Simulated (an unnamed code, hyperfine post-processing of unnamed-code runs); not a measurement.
# GdTlSe2: isotropic lines and sites in a paramagnetic 205Tl spectrum

Calculated values: DFT, PBEsol+U, plane-wave PAW, default files (PAW set soft_2), collinear spin, scalar-relativistic (unnamed code), contact and point-dipole shifts scaled to 340 K with Θ = 0 K (a pure Curie law); spin-only moments, above the ordering temperature.

```cif
data_structure
_symmetry_space_group_name_H-M 'P 1'
_symmetry_Int_Tables_number 1
_cell_length_a 8.4311
_cell_length_b 4.2156
_cell_length_c 8.0996
_cell_angle_alpha 74.916
_cell_angle_beta 74.916
_cell_angle_gamma 60.000
_cell_volume 237.79
loop_
_atom_site_label
_atom_site_type_symbol
_atom_site_fract_x
_atom_site_fract_y
_atom_site_fract_z
_atom_site_occupancy
Tl1 Tl 0.00000 0.00000 0.00000 1
Tl2 Tl 0.50000 0.00000 0.00000 1
Gd3 Gd 0.25000 0.50000 0.50000 1
Gd4 Gd 0.75000 0.50000 0.50000 1
Se5 Se 0.38234 0.76468 0.70597 1
Se6 Se 0.88234 0.76468 0.70597 1
Se7 Se 0.11766 0.23532 0.29403 1
Se8 Se 0.61766 0.23532 0.29403 1
```

205Tl MAS at 7.05 T (176.1 MHz), 62.5 kHz, 340 K; contact and dipolar shift alone, no orbital or quadrupolar part; lines under 1.5 % of the strongest are left out. NMR lines, with heights relative to the strongest:

```csv
position (ppm),intensity
-112963.7,5.4
-112608.7,27
-112253.8,91
-111898.8,100
-111543.8,58
-111188.9,22
-110833.9,35
-110478.9,41
-110124.0,18
-109769.0,40
-109414.0,29
-109059.1,19
-108704.1,8.0
-108349.1,2.9
```

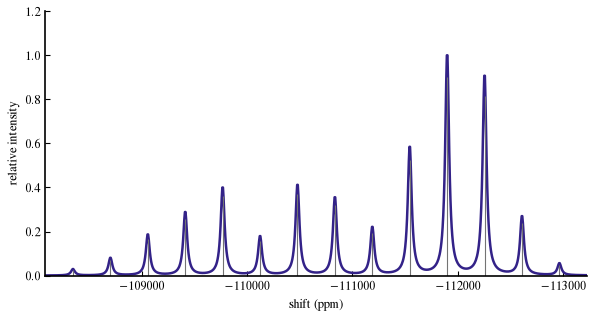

The NMR spectrum, broadened with Lorentzians of width 44 ppm; bars mark the lines.

**Question.** Which lines are isotropic ones rather than spinning sidebands, and which Tl atoms give them?

Sidebands are spaced by 355 ppm (the spinning rate over the resonance of 176.1 MHz). An isotropic line need not be the tallest: it is the area-weighted centre of its own family of sidebands, and the one that stays put when the rate is changed. Isotropic shifts: -111189 ppm for atom 1 and the 1 atom equivalent to it (12 Gd through links of 94° (12) and 170° (6)), reduced anisotropy 2506 ppm.

Cost of the run (unnamed code, SCF and fields at the nuclei, PBEsol+U, spin-polarised, GdTlSe2, 8 atoms, k-mesh 6×6×6, cutoff 420 eV): 77 s of wall time on 4 threads of Arm Neoverse V1, shared host.

[Logs are printed without paths, hosts, clocks, repeated set-up lines and the standing remarks that a program may print on its own settings, such as how far it seeks lower states.]

[Hosts, paths, dates, database ids (printed as entryN), source tags and the programs' standing remarks are cut or masked in the printed files.]
